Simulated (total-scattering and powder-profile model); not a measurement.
# Pair distribution function of MgV₂O₆

MgV₂O₆, monoclinic, space group C2/m (No. 12), a = 9.279 Å, b = 3.502 Å, c = 6.731 Å and β = 111.8°. G(r) = 4πr(ρ(r) − ρ₀) was simulated for X-rays from the atoms' positions and thermal motion, cut at Q = 25 Å⁻¹ as a measurement would be.

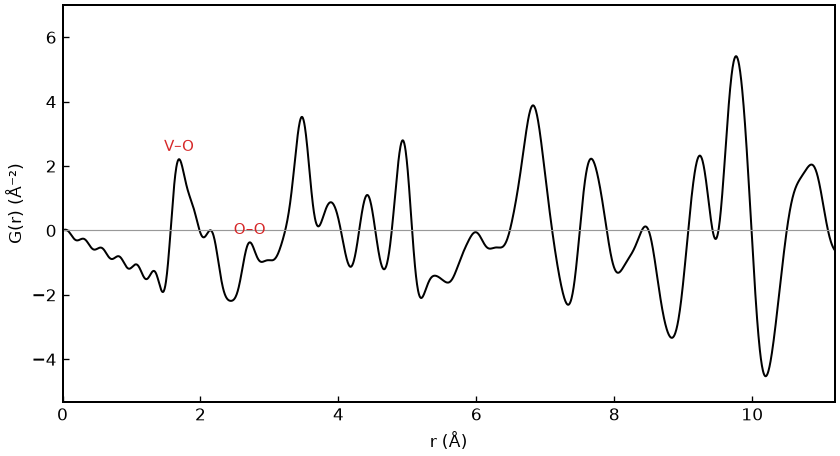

V–O pairs make the first peak, at 1.69 Å. In the structure V has two O neighbours at 1.67 Å. V–O pairs at 1.85 Å lie under the same peak or beside it. Next come Mg–O pairs at 2.02 Å and V–O pairs at 2.11 Å. Below the first distance there are no pairs, so G(r) falls along −4πρ₀r, here with ρ₀ = 0.089 atoms/Å³; the ripples on that line and between the peaks come from the cut at Q = 25 Å⁻¹. With X-rays a pair counts by the product of its electrons: V–V weighs 8.3 times as much as O–O.
